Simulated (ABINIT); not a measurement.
Two runs on AgBr (Bromargyrite).

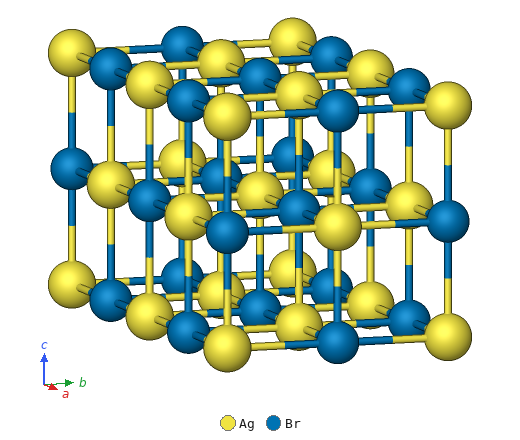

The structure (silver yellow, bromine blue). 2×1×1 conventional cells are drawn. Some periodic images of atoms are drawn too.

```cif
data_structure
_symmetry_space_group_name_H-M 'P 1'
_symmetry_Int_Tables_number 1
_cell_length_a 4.0832
_cell_length_b 4.0832
_cell_length_c 4.0832
_cell_angle_alpha 60.000
_cell_angle_beta 60.000
_cell_angle_gamma 60.000
_cell_volume 48.14
loop_
_atom_site_label
_atom_site_type_symbol
_atom_site_fract_x
_atom_site_fract_y
_atom_site_fract_z
_atom_site_occupancy
Ag1 Ag 0.00000 0.00000 0.00000 1
Br2 Br 0.50000 0.50000 0.50000 1
```

The cell and positions come from the Crystallography Open Database and are kept as given unless a step says otherwise.

The first (ABINIT, G0W0 on PBE, norm-conserving files, 4×4×4 mesh, 139 bands, screening to 163.3 eV, Godby-Needs plasmon pole) moved the gap on the mesh from 0.68 eV to 1.64 eV.

Question: What gap does the second give (ABINIT, evGW0 on PBE, norm-conserving files, 4×4×4 mesh, 139 bands, screening to 163.3 eV, Godby-Needs plasmon pole, carried to self-consistency)?

1.81 eV, that is +0.17 eV from the first. Updating the levels in G widens the gap a little.

The 4×4×4 mesh is coarse for this cell, which bears on the long-range parts of exchange and screening.

A d shell, filled or nearly so, lies near the gap. One-shot GW converges very slowly in bands there, not always from below, and on a semilocal start the gap tends to come out low; starts rich in exact exchange can overshoot instead.

Wall times in the study that this comes from, which may hold more runs than are used here (ABINIT, PBE, AgBr, 2 atoms, cutoff 37 Ha), all on 8 MPI ranks of Arm Neoverse V2, shared host:

| run | k-mesh | bands | screening cutoff | frequencies | runs | wall time |
| --- | --- | --- | --- | --- | --- | --- |
| SCF | 6×6×6 | – | – | – | 1 | 6.7 s |
| states at fixed density | 4×4×4 | 147 | – | – | 1 | 30 s |
| screening | 4×4×4 | 139 | 6 Ha | plasmon pole | 1 | 20 s |
| G0W0 self-energy | 4×4×4 | 139 | 6 Ha | plasmon pole | 1 | 7.8 s |
| evGW0 self-energy, one cycle | 4×4×4 | 139 | 6 Ha | plasmon pole | 3 | 2.1 min each |

Each time is that of one step. Some steps read the files of earlier runs, which need not all be listed here.

[Paths, hosts, dates, memory and timing lines, banners, echoed tables and standing remarks are left out of the program output.]

[Logs are printed without paths, hosts, clocks, repeated set-up lines and the standing remarks that a program may print on its own settings, such as how far it seeks lower states.]

[Runs of the session that timed out or met a known fault of the program may be left out.]

[Hosts, paths, dates, database ids (printed as entryN), source tags and the programs' standing remarks are cut or masked in the printed files.]

[G0W0 gaps are taken among the corrected bands and points alone; a level outside them can change the order at an edge.]

[Where the unnamed code stands beside ABINIT at settings called matched, ABINIT's density can come from a denser mesh and the files from another edition; pairs whose starting gaps differed by over 0.03 eV were left out, so agreement reads better than it is.]
